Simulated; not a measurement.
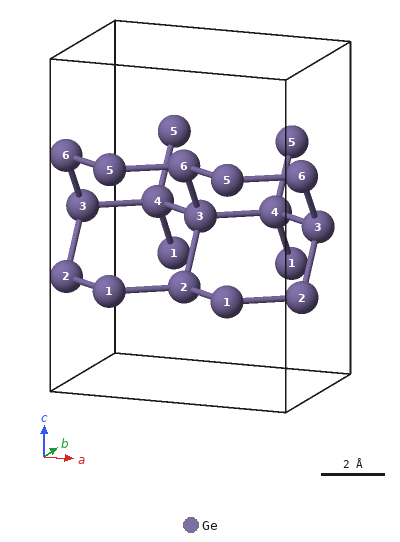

Fig. 1: The structure (ball-and-stick view of the 2 × 1 repeat of the cell, with the vacuum cut short, seen slightly off an axis; atoms are numbered from 1 in the order of the input). Near neighbours in the crystal (not all of them lie inside the picture): Ge has 3 Ge at 2.45 to 2.49 Å; Ge has 4 Ge at 2.49 Å.

## Single-point calculation, with input and output: Ge

The run: single-point calculation of Ge (slab, 6 atoms in the cell). Method and program: DFT PBE, scalar-relativistic, plane waves, PAW, PAW set soft_1, no spin polarisation.

The structure derives from an entry of the Crystallography Open Database. Figures and captions count atoms from 1; the log counts them from 0 in places.

Log:
```
Engine: dft, aarch64-unknown-linux-gnu
Pseudopotentials: kind: paw
Pseudopotential: Ge, paw, valence charge 14, recommended cutoff 420 eV (normal), [file]
Functional definition: PBE
  parameter kappa = 0.804
  parameter beta = 0.06672455060314922
  exchange = pbe_x(kappa = kappa, mu = beta*pi^2/3)
  correlation = pbe_c(beta = beta)
Crystal: 6 atoms, lattice volume = 458.292 Å³
Basis set: ecut = 420 eV, 8999 PW (Γ), exchange–correlation on 60×80×270 points (8 copies of the dense FFT grid, shifted against one another)
Bands: 51, of which v1, the nominal top of the filled ones, is band 42 counted from 1 (41 counted from 0)
Symmetry: 4 space group operations
Space group: Pma2 (ITA 28), of the structure as read, at distance tolerance 7.7e-5 Å
k-points: 12 of 35
Non-local potential: Ge, projectors of the file, l = 0: 2, l = 1: 2, l = 2: 3, l = 3: 1
PAW form: soft (Blöchl's): semilocal exchange-correlation on the pseudo side does not see the compensation charge
PAW one-centre angular grid: Ge, 590 points (default); XC on 64 Gauss nodes
Initial density: superposition of atomic densities (neutral atoms: chi_scale 0, normalization atom)
Initial wavefunctions: pseudopotential atomic-orbital guess
Functional: x = pbe(κ = 0.804, μ = 0.2195149727645171), c = pbe(β = 0.06672455060314922)
iter 1 solved again at ethr=1.90e-3 eV; its pass at ethr=3.10e-3 eV (dr2=1.60e0 eV) is discarded
SCF iter   1: F=—  HF=-25767.181566 eV  |F-HF|=—  |Δ(HF+E_count)|=         —  Δρ=1.56e-2  dr2=1.62e0  ethr=1.90e-3  p=0.000 e·Å  D=1.17e-7 V/Å  ΔV_dip=-0.00 eV  dr2_dipole=1.34e-5  V_vac-E_F(+/−)=5.61/5.61 eV  ⟨swp⟩=1.0  Hψ=3087  notcnv=0
efield: sawtooth ramp at fractional position 0.7879 (placed from the atoms, in the widest stretch of the axis that holds none; the zero of the levels goes with the place), width 0.0400; the density the first Hamiltonian is built on has a dipole p = 0.000 e·Å; the dipole correction subtracts the counter field D = 1.17e-7 V/Å, which shifts the + side's vacuum level by -0.00 eV against the − side's; the planar-averaged density in the ramp window peaks in size at 9.7e-7 e/Å³
preconditioner: auto → LDOS  [metal: Δε(μ)=0.029 eV  Ē_g=21.840 eV  σ=0.100 eV  W_gap=0.16  n_scr=72 (ndim 8)  ℏωp=15.9 eV  f_vac=0.612  D(μ)=5.12/eV (n_scr^D=18)  β→1.0]
SCF iter   2: F=—  HF=-25766.929139 eV  |F-HF|=—  |Δ(HF+E_count)|=   2.52e-1  Δρ=4.68e-3  dr2=1.74e-1  ethr=1.90e-3  p=-0.002 e·Å  D=-9.83e-4 V/Å  ΔV_dip=0.02 eV  dr2_dipole=1.35e-4  V_vac-E_F(+/−)=4.94/4.92 eV  ⟨swp⟩=4.2  Hψ=1104  notcnv=0  defer=3
SCF iter   3: F=—  HF=-25766.926056 eV  |F-HF|=—  |Δ(HF+E_count)|=   3.08e-3  Δρ=2.28e-3  dr2=6.34e-2  ethr=2.07e-4  p=-0.000 e·Å  D=-1.69e-4 V/Å  ΔV_dip=0.00 eV  dr2_dipole=3.19e-4  V_vac-E_F(+/−)=4.75/4.75 eV  ⟨swp⟩=3.0  Hψ=1333  notcnv=0  defer=33
SCF iter   4: F=—  HF=-25766.904921 eV  |F-HF|=—  |Δ(HF+E_count)|=   2.11e-2  Δρ=6.74e-4  dr2=4.60e-3  ethr=7.55e-5  p=0.001 e·Å  D=4.22e-4 V/Å  ΔV_dip=-0.01 eV  dr2_dipole=1.11e-7  V_vac-E_F(+/−)=4.65/4.66 eV  ⟨swp⟩=2.0  Hψ=1172  notcnv=0  defer=35
SCF iter   5: F=—  HF=-25766.904491 eV  |F-HF|=—  |Δ(HF+E_count)|=   4.30e-4  Δρ=3.91e-4  dr2=7.72e-4  ethr=5.48e-6  p=0.002 e·Å  D=9.43e-4 V/Å  ΔV_dip=-0.02 eV  dr2_dipole=1.99e-6  V_vac-E_F(+/−)=4.56/4.58 eV  ⟨swp⟩=2.0  Hψ=1082  notcnv=0  defer=35
SCF iter   6: F=—  HF=-25766.904047 eV  |F-HF|=—  |Δ(HF+E_count)|=   4.44e-4  Δρ=8.70e-5  dr2=1.02e-4  ethr=9.20e-7  p=0.003 e·Å  D=1.26e-3 V/Å  ΔV_dip=-0.02 eV  dr2_dipole=2.12e-7  V_vac-E_F(+/−)=4.53/4.55 eV  ⟨swp⟩=2.0  Hψ=1082  notcnv=0  defer=35
SCF iter   7: F=—  HF=-25766.904050 eV  |F-HF|=—  |Δ(HF+E_count)|=   2.60e-6  Δρ=2.66e-5  dr2=4.60e-6  ethr=1.21e-7  p=0.004 e·Å  D=1.42e-3 V/Å  ΔV_dip=-0.03 eV  dr2_dipole=2.54e-8  V_vac-E_F(+/−)=4.51/4.54 eV  ⟨swp⟩=2.2  Hψ=1088  notcnv=0  defer=35
SCF iter   8: F=—  HF=-25766.904045 eV  |F-HF|=—  |Δ(HF+E_count)|=   5.06e-6  Δρ=6.94e-6  dr2=3.85e-7  ethr=5.47e-9  p=0.004 e·Å  D=1.49e-3 V/Å  ΔV_dip=-0.03 eV  dr2_dipole=7.10e-10  V_vac-E_F(+/−)=4.51/4.54 eV  ⟨swp⟩=2.0  Hψ=754  notcnv=0  defer=36
SCF iter   9: F=-25766.904045 eV  HF=-25766.904045 eV  |F-HF|=2.56e-8  |Δ(HF+E_count)|=   3.39e-7  Δρ=2.10e-6  dr2=3.26e-8  ethr=1.19e-10  p=0.004 e·Å  D=1.53e-3 V/Å  ΔV_dip=-0.03 eV  dr2_dipole=7.10e-10  V_vac-E_F(+/−)=4.51/4.54 eV  ⟨swp⟩=16.3  Hψ=2802  notcnv=0
SCF 1 converged in 9 iterations: F = -25766.904045 eV  dr2 = 3.26e-8
  greatest PAW one-centre occupation: 0.998 electrons in one spin orbital (limit 2), on the Ge atom at site 0 (counted from 0), in its partial waves of l = 2
```

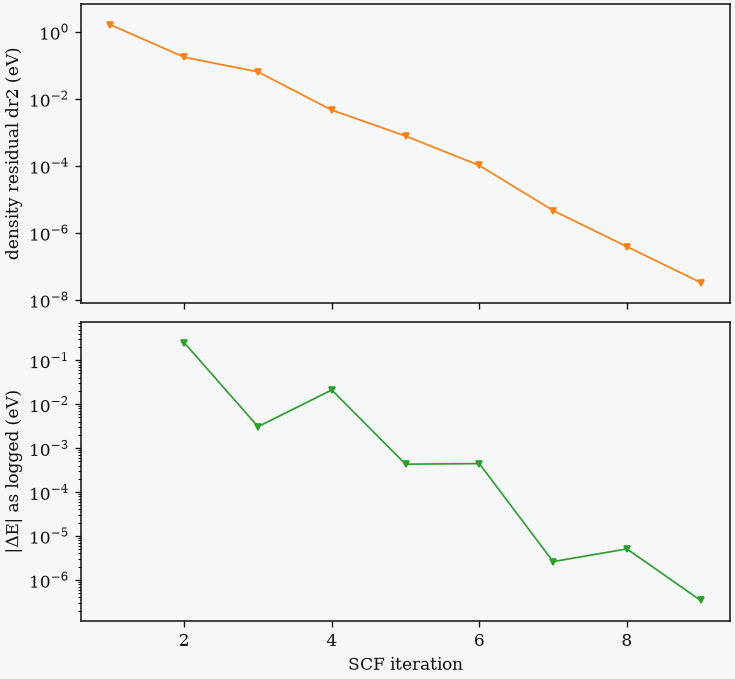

Fig. 2: Convergence of the self-consistent field: density residual dr2 and size of the energy change against the SCF iteration. The residual falls at every step.

```
SCF converged after 9 iterations
Free energy (F): -25766.904045 eV
Harris-Foulkes:  -25766.904045 eV  (|F-HF|=2.56e-8)
Internal energy: -25766.884941 eV  (E = F + TS)
E sigma→0 (E₀):  -25766.894493 eV
Entropy (-TS):   -0.019104 eV (-3.184 meV/atom)
Fermi energy:    -0.738233 eV
Dipole field:    D = 0.001550 V/Å  (p = 0.003925 e·Å, saw-weighted, corrected)
Work function:   Φ+ = 4.5101 eV   Φ− = 4.5404 eV
Levels:          The Fermi level and band energies are counted from a zero that moves with the ramp; work functions are not
--- Per-component energies (eV) ---
  E_band       = -1643.726655
  E_kinetic    = 548.566815
  E_local      = -57714.635351  (includes V_loc(G=0)·N_el)
  E_nonlocal   = 1293.973760
  E_hartree    = 28168.203321
  E_xc         = -426.500399
  E_vxc        = -385.066121  (∫ρ·V_xc dr)
  E_paw        = -12065.380474  (= ΣΔE_a)
  E_vpaw       = -1722.959670  (= ΣTr[D̂ρ^β])
  E_aug_tail   = 0.000095  (compensation charges beyond the density's cutoff)
  E_efield     = 0.000003  (sawtooth field / dipole correction)
  E_vefield    = -0.000682  (∫n·V_field dr)
  E_ewald      = 14428.887288
  E_smearing   = -0.019104  (= −TS)
  E_closure    = 0.000000  (closes the sum)
  Σ components = -25766.904045   (vs F -25766.904045, Δ=0.00e0)
--- Forces (eV/Å), atoms counted from 1 ---
  atom   1  Ge    -0.00000000     0.38305322    -0.00480171
  atom   2  Ge     0.00000000    -0.38305322    -0.00480171
  atom   3  Ge    -0.00000000    -0.00107328     0.00932103
  atom   4  Ge     0.00000000     0.00107328     0.00932103
  atom   5  Ge    -0.00000000    -0.00342959    -0.00452775
  atom   6  Ge     0.00000000     0.00342959    -0.00452775
  max |Σ_I F_I| component: 1.69e-5 eV/Å
--- Band table (eV; the first three rows and the last of 12) ---
  k-point 0: bands = ["-25.3456", "-25.3331", "-25.3258", "-25.2945", "-25.2861", "-25.2533", "-25.2446", "-25.2401", "-25.2262", "-25.1785", "-25.1783", "-25.1692", "-25.1683", "-25.1622", "-25.1253", "-25.1143", "-25.1031", "-25.0971", "-25.0889", "-25.0853", "-25.0714", "-25.0460", "-25.0423", "-25.0415", "-25.0364", "-25.0004", "-24.9872", "-24.9846", "-24.9718", "-24.9210", "-12.3473", "-10.8654", "-9.5748", "-8.4396", "-6.1680", "-3.7772", "-3.5238", "-2.9755", "-2.8846", "-1.8506", "-1.3570", "-0.8605", "-0.3214", "0.6545", "0.8621", "1.3823", "1.6024", "2.4330", "2.7600", "3.5057", "3.5456"]
  k-point 1: bands = ["-25.3438", "-25.3308", "-25.3248", "-25.2997", "-25.2827", "-25.2584", "-25.2473", "-25.2437", "-25.2158", "-25.1907", "-25.1781", "-25.1727", "-25.1629", "-25.1554", "-25.1225", "-25.1168", "-25.1080", "-25.1015", "-25.0870", "-25.0727", "-25.0682", "-25.0505", "-25.0428", "-25.0414", "-25.0347", "-25.0021", "-24.9900", "-24.9826", "-24.9729", "-24.9216", "-12.2040", "-10.8338", "-10.2261", "-7.7118", "-6.4792", "-4.0941", "-3.2996", "-2.8377", "-2.5922", "-1.8345", "-1.1950", "-1.1712", "-0.0958", "0.3980", "0.7962", "1.0546", "1.4634", "2.5450", "3.1303", "3.6582", "3.7153"]
  k-point 2: bands = ["-25.3408", "-25.3234", "-25.3231", "-25.3115", "-25.2747", "-25.2647", "-25.2548", "-25.2469", "-25.2013", "-25.2009", "-25.1806", "-25.1800", "-25.1519", "-25.1504", "-25.1344", "-25.1118", "-25.1062", "-25.1003", "-25.0919", "-25.0619", "-25.0570", "-25.0568", "-25.0467", "-25.0384", "-25.0350", "-25.0056", "-24.9931", "-24.9810", "-24.9746", "-24.9226", "-11.7825", "-11.1127", "-10.7474", "-6.8698", "-6.6981", "-5.0480", "-2.5445", "-2.4434", "-1.9220", "-1.9097", "-1.6959", "-0.9101", "-0.7759", "-0.2209", "1.0035", "1.1696", "1.6010", "2.5152", "3.8166", "3.9093", "3.9331"]
  k-point 11: bands = ["-25.3446", "-25.3436", "-25.3296", "-25.3279", "-25.2503", "-25.2416", "-25.2318", "-25.2263", "-25.2173", "-25.2112", "-25.1765", "-25.1693", "-25.1530", "-25.1412", "-25.1355", "-25.1258", "-25.1174", "-25.1087", "-25.0920", "-25.0801", "-25.0718", "-25.0618", "-25.0527", "-25.0467", "-25.0143", "-25.0079", "-24.9870", "-24.9654", "-24.9487", "-24.9273", "-10.5992", "-10.2802", "-9.2972", "-8.2982", "-7.9203", "-7.5140", "-3.7921", "-3.5928", "-3.1529", "-2.7706", "-1.9962", "-1.1658", "-0.4685", "-0.0375", "1.6078", "2.4455", "2.7574", "3.5008", "3.8493", "4.4011", "4.5063"]
```

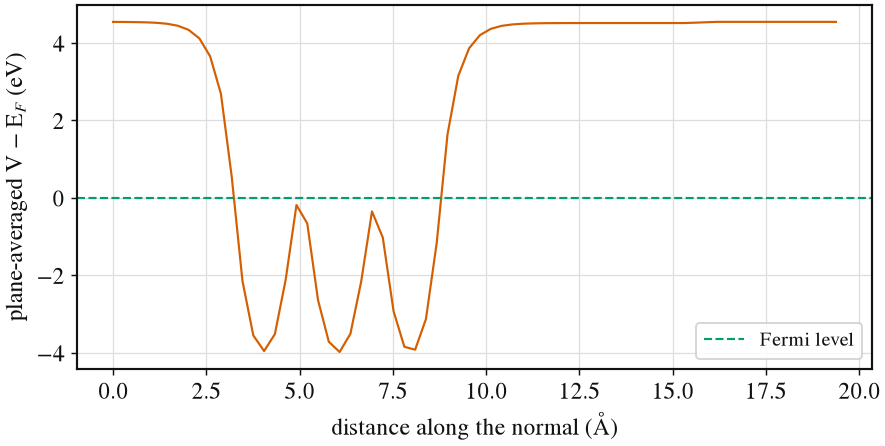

Fig. 3: Plane average of the electrostatic potential energy of an electron across the cell, from the Fermi level. The vacuum level lies 4.51 eV above the Fermi level on the upper side and 4.54 eV on the lower.

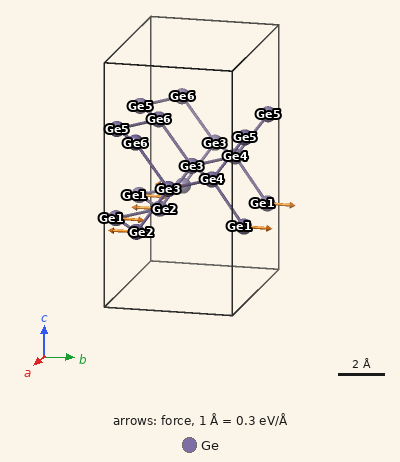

Fig. 4: Forces on the atoms as orange arrows (ball-and-stick view of the 2 × 1 repeat of the cell, with the vacuum cut short, seen slightly off an axis; atoms are numbered from 1 in the order of the input); the smallest are left out. The largest act on Ge1, Ge2 (0.38 eV/Å). The geometry is not a stationary point of this energy.

The run was set up as follows.

The input:
```yaml
crystal:
  lattice:
    - [4.0740542216, 0.0, 0.0]
    - [0.0, 5.761582734, 0.0]
    - [0.0, 0.0, 19.5242196567]
  atoms:
    - { symbol: Ge, position: [0.5, 0.0, 0.204873745] }
    - { symbol: Ge, position: [0.0, 0.25, 0.204873745] }
    - { symbol: Ge, position: [0.0, 0.500515658, 0.3087424243] }
    - { symbol: Ge, position: [0.5, 0.749484342, 0.3087424243] }
    - { symbol: Ge, position: [0.5, 0.0069199668, 0.410987983] }
    - { symbol: Ge, position: [0.0, 0.2430800332, 0.410987983] }
basis:
  ecutwfc: 420
kpoints:
  mp_grid: { grid: [7, 5, 1] }
hamiltonian:
  xc: pbe
  pseudopotentials: { kind: paw, paw: { folder: soft_1 } }
scf:
  occupations: { method: gaussian, width: 0.1 }
output:
  forces: true
  eigenvalues: true
efield:
  axis: 3
  dipole_correction: true
  ramp_width: 0.04
```

Run as:
```bash
dft run input.yaml --threads 4 --pin off --max-ram 12288MiB --backend cpu --events-out ev --progress --plain --runs-dir out
```

Summary:

```tsv
quantity	value
outcome	converged
electrons treated	84
free energy	−25766.9040 eV
work function, top face	4.51 eV
work function, bottom face	4.54 eV
Fermi energy	−0.738 eV
gap on the k-point mesh	none (metallic)
work function (upper face)	4.51 eV
largest force (length of the vector)	0.383 eV/Å
hardware	4 threads of Arm Neoverse N1, 98 GiB of memory available, shared host
wall time	12 s (CPU time 44 s)
peak memory	0.85 GiB
```
